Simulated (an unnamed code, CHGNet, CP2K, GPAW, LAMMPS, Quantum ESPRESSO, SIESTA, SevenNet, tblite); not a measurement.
**GPAW on glassy 76SiO2-24K2O (mol %) (114 atoms): settings against a plane-wave reference**

Aim: run glassy 76SiO2-24K2O (mol %) (114 atoms) in GPAW and see how near its forces come to a plane-wave reference.

Program: GPAW 26.7.0. Level of theory: the method is named at each step. Results are calculated unless marked as measured.

### 1. The starting structure

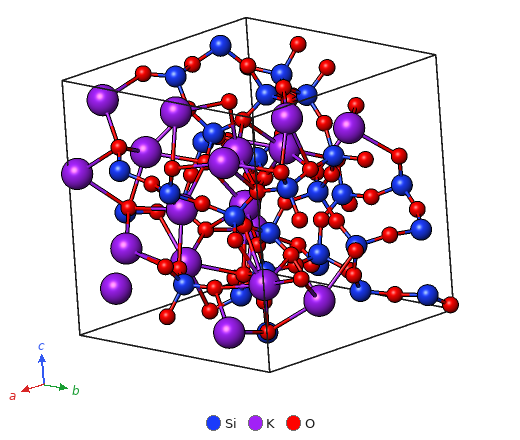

The starting structure, seen slightly off an axis (silicon blue, potassium purple, oxygen red). Bonds to atoms that aren't drawn are left out. Some periodic images of atoms are drawn too.

The cell holds 114 atoms: 29 Si, 18 K and 67 O. Its edges and angles: a = 12.299 Å, b = 12.299 Å, c = 12.299 Å, α = 90.0°, β = 90.0°, γ = 90.0°. 114 atoms (29 Si, 18 K, 67 O) placed at random at 2.38 g/cm³, melted at 4000 K for 10 ps at fixed volume with the Morse and Coulomb pair potential with partial charges (Pedone, Malavasi, Menziani, Cormack and Segre, J. Phys. Chem. B 110, 11780 (2006)). Quenched from 4000 K to 300 K at 25 K/ps and fixed volume, held 10 ps at zero pressure, then minimised at fixed cell.

The yardstick, on the same geometry:

* method: Kohn-Sham DFT, PBE, PAW, plane waves (unnamed code); cutoff 420 eV, Γ point, fermi-dirac smearing of 0.05 eV; PAW set soft_2
* r.m.s. force component: 0.9849 eV/Å
* longest force: 3.829 eV/Å
* pressure: 4.588 GPa
* gap (highest filled to lowest empty level): 2.135 eV
* SCF cycles: 9
* time: 38 s on 4 threads of Arm Neoverse V1, shared host
* CPU time: 2.4 min

### 2. PBE, LCAO dzp, h 0.18 Å

Method: Kohn-Sham DFT, PBE, PAW, atomic orbitals (dzp).

run.py reads:

```python
import numpy as np
from ase.io import read
from gpaw import GPAW, FermiDirac
from ase.parallel import parprint as print

atoms = read("structure.xyz")
atoms.calc = GPAW(
    mode="lcao",
    basis="dzp",
    h=0.18,
    xc="PBE",
    kpts={"size": (1, 1, 1), "gamma": True},
    occupations=FermiDirac(0.05),
    maxiter=200,
    symmetry={"point_group": False},
    txt="gpaw.txt",
)
energy = atoms.get_potential_energy(force_consistent=True)
forces = atoms.get_forces()
print(f"energy {energy:.6f} eV")
print("forces (eV/A)")
for i, (a, f) in enumerate(zip(atoms, forces)):
    print(f"{i:4d} {a.symbol:2s} {f[0]:10.5f} {f[1]:10.5f} {f[2]:10.5f}")
print(f"Fermi level {atoms.calc.get_fermi_level():.4f} eV")
for k in range(len(atoms.calc.get_ibz_k_points())):
    for s in range(atoms.calc.get_number_of_spins()):
        e = atoms.calc.get_eigenvalues(kpt=k, spin=s)
        n = np.searchsorted(e, atoms.calc.get_fermi_level())
        print(f"k {k} spin {s} levels about the Fermi level:", np.round(e[max(n - 6, 0):n], 4).tolist(), "|", np.round(e[n:n + 6], 4).tolist())
```

structure.xyz reads:

```xyz
114
Lattice="12.29903 0.00000 0.00000 0.00000 12.29903 0.00000 0.00000 0.00000 12.29903" Properties=species:S:1:pos:R:3 pbc="T T T"
Si 7.18288 7.78406 4.81458
Si 1.47441 12.01418 4.17466
Si 0.12373 9.59706 5.64181
Si 4.50034 1.15008 7.55948
Si 4.66281 5.68018 10.55478
Si 1.98666 4.07688 10.63030
Si 3.60657 1.82800 12.09634
Si 6.17141 6.29784 2.45452
Si 4.65297 8.59788 6.29870
Si 12.18920 3.26355 8.38019
Si 1.93144 2.03069 6.29637
Si 1.43357 12.10581 1.01319
Si 6.61528 1.76257 11.34733
Si 9.10239 0.34154 5.18724
Si 11.92883 6.18100 7.65565
Si 5.11787 8.78557 11.10811
Si 1.00176 4.62493 1.26409
Si 5.98151 0.84396 4.68507
Si 6.15788 3.52146 8.74154
Si 5.50209 3.93138 0.80448
Si 4.35841 10.59291 3.89867
Si 7.83559 7.84186 0.16727
Si 11.08081 5.84720 3.00576
Si 5.53124 10.68798 8.55188
Si 3.17721 9.46865 1.25475
Si 2.99346 6.71589 2.58390
Si 9.82151 8.20198 6.32650
Si 8.69025 10.68491 7.77188
Si 1.16730 6.70691 5.02920
K 7.38003 10.94257 2.04533
K 11.78813 0.04711 7.67127
K 9.25219 4.21365 5.93896
K 11.87065 3.01892 4.52408
K 3.17069 5.11898 7.50462
K 8.04627 3.02101 2.87834
K 11.09938 1.38967 2.15184
K 8.88507 1.74351 8.25277
K 7.75442 6.59892 8.65667
K 8.34046 10.61615 11.03666
K 10.39539 0.66415 10.98143
K 9.56286 9.60837 3.15716
K 3.07008 2.55869 3.19603
K 11.38767 9.32549 9.44959
K 2.09895 8.38314 8.71485
K 5.20839 4.31020 5.12341
K 10.83557 5.85680 11.25878
K 11.52973 9.04766 1.25438
O 7.18190 3.90002 7.65811
O 2.53803 8.12954 1.92037
O 7.57128 0.89820 4.92515
O 1.14861 4.46147 11.94371
O 4.87435 9.81204 7.37782
O 12.29829 5.93662 4.16999
O 6.62869 2.95792 0.19580
O 10.14621 4.63932 3.34509
O 2.03512 10.55872 0.96916
[... 54 atom lines left out ...]
O 11.98627 5.51095 1.62126
O 2.48354 6.51922 4.10173
O 10.70188 7.02914 6.98819
O 0.89193 3.26785 1.99662
```

Launch:

```sh
$ OMP_NUM_THREADS=1 mpirun -np 2 gpaw python run.py > output.txt
```

Log:

```text
energy -732.445750 eV
forces (eV/A)
   0 Si   -1.55299    2.53369   -0.36595
   1 Si    2.06712   -1.72053    0.57911
   2 Si    0.25920   -1.41523    1.59335
   3 Si    1.10735    0.18231   -1.58177
   4 Si    0.35233   -1.85531    1.67561
   5 Si    1.15645   -0.93140    1.78349
   6 Si    1.80485    1.96452   -0.36253
   7 Si   -0.70267    1.71024   -1.11730
   8 Si    1.34568    0.91590   -0.70130
   9 Si    1.57427    1.06252    0.15015
  10 Si    2.19542    0.36362    0.26567
  11 Si    2.21218   -0.52042    0.62918
  12 Si   -3.55844    2.38961    0.01108
  13 Si   -0.64127   -0.32549    0.93654
  14 Si    0.55099    0.76560   -0.87019
  15 Si    0.66948   -0.92819    0.47890
  16 Si   -0.02751    0.65892    1.29882
  17 Si   -0.46808   -0.47601    0.83412
  18 Si   -0.99890   -1.16124    1.46098
  19 Si   -1.45981   -0.57509   -3.51915
  20 Si   -1.22623    0.32101    1.02185
  21 Si   -0.66186   -1.25905   -0.47194
  22 Si    1.55715   -0.14783    0.09076
  23 Si    0.36139   -0.65074   -1.93059
[...]
106 O     2.03763    1.23028    2.97467
 107 O     1.07759   -1.11549    2.69897
 108 O     0.41429   -3.32429    1.27821
 109 O     1.33083    2.43688    1.25111
 110 O    -0.59383    1.00340   -2.15160
 111 O     1.76567   -0.50031    1.54709
 112 O    -1.31879   -1.21013    0.16774
 113 O    -0.19122   -3.11158    1.21955
Fermi level 4.0699 eV
k 0 spin 0 levels about the Fermi level: [2.5062, 2.536, 2.6179, 2.8033, 3.0834, 3.2743] | [4.8643, 5.7857, 6.206, 6.6832, 6.8009, 6.8737]
```

gpaw.txt:

```text
Input parameters:
  mode=LCAO(),
  basis={'default': 'dzp'},
  h=0.18,
  kpts=MonkhorstPack(size=(1, 1, 1), gamma=True),
  maxiter=200,
  occupations=Occupations(name='fermi-dirac', width=0.05, fixmagmom=False),
  symmetry=Symmetry(point_group=False),
  xc=XC(name='PBE')
Unit cell  # Å
| periodic |         x |         y |         z |   lengths |    angles |
|----------|-----------|-----------|-----------|-----------|-----------|
|      yes | 12.299030 |  0.000000 |  0.000000 | 12.299030 | 90.000000 |
|      yes |  0.000000 | 12.299030 |  0.000000 | 12.299030 | 90.000000 |
|      yes |  0.000000 |  0.000000 | 12.299030 | 12.299030 | 90.000000 |
Number of symmetries: 1
Symmetry operations  # r_c * U_cc + t_c -> r_c
|   | kind |            matrix            |
|---|------|------------------------------|
| 0 |  E   |  1, 0, 0,  0, 1, 0,  0, 0, 1 |
BZ-sampling:
  Number of BZ points: 1
  Number of IBZ points: 1
  Monkhorst-Pack size: [1, 1, 1]
  Monkhorst-Pack shift: [0, 0, 0]
[... lines left out ...]
        l=0, rc=2.2969 Bohr: 2s-dz split-valence wave
        l=1, rc=2.8906 Bohr: 2p-dz split-valence wave
        l=2, rc=5.3906 Bohr: d-type Gaussian polarization
      Number of RI-basis functions 0
Reference energy: -660321.645364  # eV
eigensolver:
density mixing:
  MSR1-Mixer
occupation numbers:
  Fermi-Dirac:
    width: 0.0500  # eV
FastPoissonSolver using
    Stencil: 6*3+1=19 point O(h^6) finite-difference Laplacian
xc functional:
  name: PBE with 2 nearest neighbor stencil
interpolation: tri-quintic # 5. degree polynomial
convergence criteria:
- Maximum [total energy] change in last 3 cyles: 0.0005 eV / valence electron
- Maximum integral of absolute [dens]ity change: 0.0001 electrons / valence electron
- Maximum integral of absolute [eigenst]ate change: 4e-08 eV^2 / valence electron
maximum number of iterations: 200
SCF iterations
|iter     |      energy | eigst |  dens |
|---------|-------------|-------|-------|
|iter:   1| -809.114272 |      c|       |
|iter:   2| -789.669089 |      c| -0.85 |
|iter:   3| -732.010938 |      c| -0.89 |
|iter:   4| -732.288266 |      c| -1.47 |
|iter:   5| -732.509985 |      c| -1.77 |
|iter:   6| -732.447370c|      c| -2.23 |
|iter:   7| -732.446042c|      c| -3.07 |
|iter:   8| -732.445766c|      c| -3.49 |
|iter:   9| -732.445752c|      c| -3.96 |
|iter:  10| -732.445750c|      c| -4.42c|
Converged in 10 steps
Energy contributions relative to reference atoms: (reference = -660321.645364)
Energy contributions:
  Kinetic:         983.874722
  Coulomb:        -829.101262
  Zero:             10.141010
  External:          0.000000
  Xc:             -897.360220
  Entropy:          -0.000000
  Spinorbit:         0.000000
  ----------------------------
  Free energy:    -732.445750
  Extrapolated:   -732.445750
dipole moment: (100.246435, 10.692183, 9.411923)  # |e|*Ang
Fermi level: 4.070
Eigenvalues  # (at kpt = [0.000, 0.000, 0.000])
| band index |      eig [eV] | occ [0-2] |
|------------|---------------|-----------|
|          0 |       -28.064 |     2.000 |
|        ... |               |           |
|        332 |         2.238 |     2.000 |
|        333 |         2.285 |     2.000 |
[...]
|        347 |         7.335 |     0.000 |
|        ... |               |           |
|        411 |        11.039 |     0.000 |
Gap: 1.590 eV
Transition (v -> c):
  (s=0, k=0, n=339, [0.00, 0.00, 0.00]) -> (s=0, k=0, n=340, [0.00, 0.00, 0.00])
No difference between direct/indirect transitions
```

Banners, paths, timers and routine set-up lines are dropped from the logs unmarked, and long logs keep their key lines alone; longer cuts are marked.

Numbers from this run, and their distance from the reference:

```
r.m.s. force component                           : 1.268 eV/Å
r.m.s. difference of force components            : 326.9 meV/Å
longest difference of force vectors              : 1168 meV/Å
force difference over r.m.s. force               : 33.19 %
slope of forces against the reference's          : 1.274
correlation of force components                  : 0.9893
gap (highest filled to lowest empty level) : 1.59 eV
gap difference                                   : -0.5455 eV
```

This run lies far from the reference in forces at the same functional.

Length of the force difference by element (eV/Å):

```tsv
element	atoms	mean	most
K	18	0.20	0.45
O	67	0.66	1.2
Si	29	0.21	0.46
```

Levels nearest the highest filled one (eV from it): -0.77, -0.74, -0.66, -0.47, -0.19, 0.00, 1.59, 2.51, 2.93, 3.41, 3.53, 3.60.

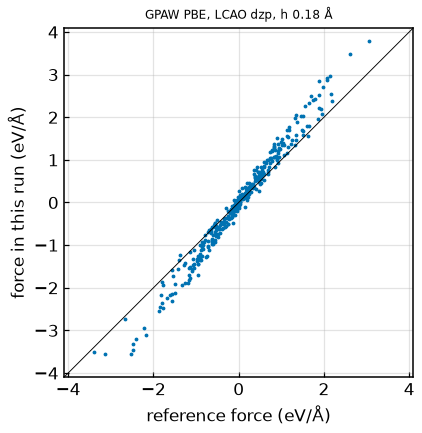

Force components against those of the reference; the line marks equality.

A closer look about O106, which bears the longest force: 10 atoms, nearest first, numbered in the order of the input, with positions taken from that point.

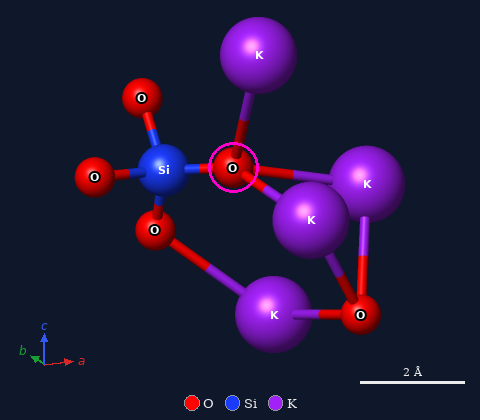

The atoms of the table, within 3.8 Å (arrows a, b, c point along x, y, z); some may hide others; the central atom is ringed.

```tsv
atom	x	y	z	distance (Å)	bonds	Fx	Fy	Fz (eV/Å)
O106	0.00	0.00	0.00	0.00	3	3.48	-2.94	0.83
Si13	-1.02	1.09	-0.23	1.51	4	-3.56	2.39	0.01
K39	0.70	-2.35	-0.54	2.51	5	-0.77	-0.39	-0.38
O54	-1.01	2.29	0.92	2.66	3	2.50	0.23	1.08
O78	-0.88	1.90	-1.64	2.67	3	1.38	-0.19	-0.20
O71	-2.62	0.64	-0.10	2.70	2	-0.20	-1.88	-0.81
K40	2.76	-0.01	-0.60	2.82	4	0.34	0.50	0.02
K30	-0.26	-2.03	2.77	3.44	4	-1.09	0.37	0.05
K37	1.25	1.07	-3.32	3.71	6	-0.61	-0.15	-0.20
O107	1.99	-1.69	-2.71	3.77	6	2.04	1.23	2.97
```

Atoms are counted from 1 here, from 0 in the log.

Forces lie 33 % from the reference's.

The difference per atom is largest on O (0.66 eV/Å on average, against 0.21 on Si).

### 3. RPBE, LCAO dzp, h 0.18 Å

Method: Kohn-Sham DFT, RPBE, PAW, atomic orbitals (dzp).

Edit run.py of step 2 so:

```diff
@@ -10,3 +10,3 @@
     h=0.18,
-    xc="PBE",
+    xc="RPBE",
     kpts={"size": (1, 1, 1), "gamma": True},
```

structure.xyz is that of step 2.

Log:

```text
energy -695.598466 eV
forces (eV/A)
   0 Si   -1.57071    2.57428   -0.37683
   1 Si    2.08981   -1.74894    0.59683
   2 Si    0.27624   -1.42059    1.61292
   3 Si    1.12416    0.17134   -1.58011
   4 Si    0.36533   -1.85488    1.70244
   5 Si    1.13539   -0.94711    1.79734
[...]
111 O     1.88879   -0.56375    1.63569
 112 O    -1.38285   -1.27324    0.18540
 113 O    -0.21780   -3.25515    1.25274
Fermi level 4.2767 eV
k 0 spin 0 levels about the Fermi level: [2.6934, 2.7234, 2.816, 3.0, 3.2858, 3.477] | [5.0754, 5.9828, 6.5211, 6.8838, 7.0379, 7.1131]
```

gpaw.txt:

```text
Input parameters:
  mode=LCAO(),
  basis={'default': 'dzp'},
  h=0.18,
  kpts=MonkhorstPack(size=(1, 1, 1), gamma=True),
  maxiter=200,
  occupations=Occupations(name='fermi-dirac', width=0.05, fixmagmom=False),
[... lines left out ...]
  Fermi-Dirac:
[... lines left out ...]
convergence criteria:
- Maximum [total energy] change in last 3 cyles: 0.0005 eV / valence electron
[... lines left out ...]
Converged in 10 steps
[... lines left out ...]
  Free energy:    -695.598466
[... lines left out ...]
Fermi level: 4.277
[... lines left out ...]
|        ... |               |           |
|        332 |         2.423 |     2.000 |
|        333 |         2.474 |     2.000 |
[...]
|        347 |         7.636 |     0.000 |
|        ... |               |           |
|        411 |        11.364 |     0.000 |
Gap: 1.598 eV
Transition (v -> c):
  (s=0, k=0, n=339, [0.00, 0.00, 0.00]) -> (s=0, k=0, n=340, [0.00, 0.00, 0.00])
No difference between direct/indirect transitions
```

Numbers from this run, and their distance from the reference:

| Property | Result |
| --- | --- |
| r.m.s. force component | 1.32 eV/Å |
| r.m.s. difference of force components | 387.1 meV/Å |
| longest difference of force vectors | 1381 meV/Å |
| force difference over r.m.s. force | 39.3 % |
| slope of forces against the reference's | 1.321 |
| correlation of force components | 0.9855 |
| gap (highest filled to lowest empty level) | 1.598 eV |
| gap difference | -0.5371 eV |

Against the first run (33 %), the force difference from the reference is 39 %; the model has changed, so this is no error of the program alone.

The difference per atom is largest on O (0.78 eV/Å on average, against 0.26 on K).

### 4. Side by side

Differences are against the plane-wave reference, forces as r.m.s. over components; share is that over the reference's r.m.s. force, slope the least-squares factor from reference forces to these. Total energies of different programs have different zeros and aren't compared.

```tsv
run	Δ force, r.m.s. (meV/Å)	share (%)	slope	Δ gap (eV)	cores	CPU time	memory (GiB)
reference	-	-	-	-	4	2.4 min	2.6
GPAW PBE, LCAO dzp, h 0.18 Å	327	33.2	1.274	-0.545	2	-	-
GPAW RPBE, LCAO dzp, h 0.18 Å	387	39.3	1.321	-0.537	2	-	-
```

CPU time is summed over cores on a shared host, where runs went side by side, so it is rough.

### 5. Outcome

| Quantity | Value |
| --- | --- |
| nearest in forces | GPAW PBE, LCAO dzp, h 0.18 Å, 33 % |

What this shows: The PBE run in local orbitals differs by 33 % (GPAW PBE, LCAO dzp, h 0.18 Å); basis, grid and potentials can all enter. Rows with another functional or a dispersion term differ by 39 % (GPAW RPBE, LCAO dzp, h 0.18 Å), which mixes the change of model with differences of basis and potentials. GPAW PBE, LCAO dzp, h 0.18 Å stiffens the forces by a factor of 1.27 while following their directions (correlation 0.989); the slopes of the 2 GPAW runs lie between 1.27 and 1.32; the difference isn't even, but is largest on one element. At the same functional, the gap of GPAW PBE, LCAO dzp, h 0.18 Å lies 0.55 eV below the reference's 2.14 eV. The quench rate of 25 K/ps is many orders above laboratory rates, so the cell is likely richer in defects and strain than a real sample. The network of bonds at the start is that of the classical potential that made the cell, and needn't be the one that DFT or experiment would give. The reference's pressure of 4.6 GPa belongs to a cell and atoms that aren't relaxed at this level. The electronic-structure runs sample only Γ, in a cell whose shortest periodic width is 12 Å.

[Also dropped from logs without a mark: logging warnings of Python, and SIESTA's first energy breakdown and zero terms.]

[Logs are printed without paths, hosts, clocks, repeated set-up lines and the standing remarks that a program may print on its own settings, such as how far it seeks lower states.]

[Hosts, paths, dates, database ids (printed as entryN), source tags and the programs' standing remarks are cut or masked in the printed files.]

[This study's Quantum ESPRESSO runs used version 7.5.]
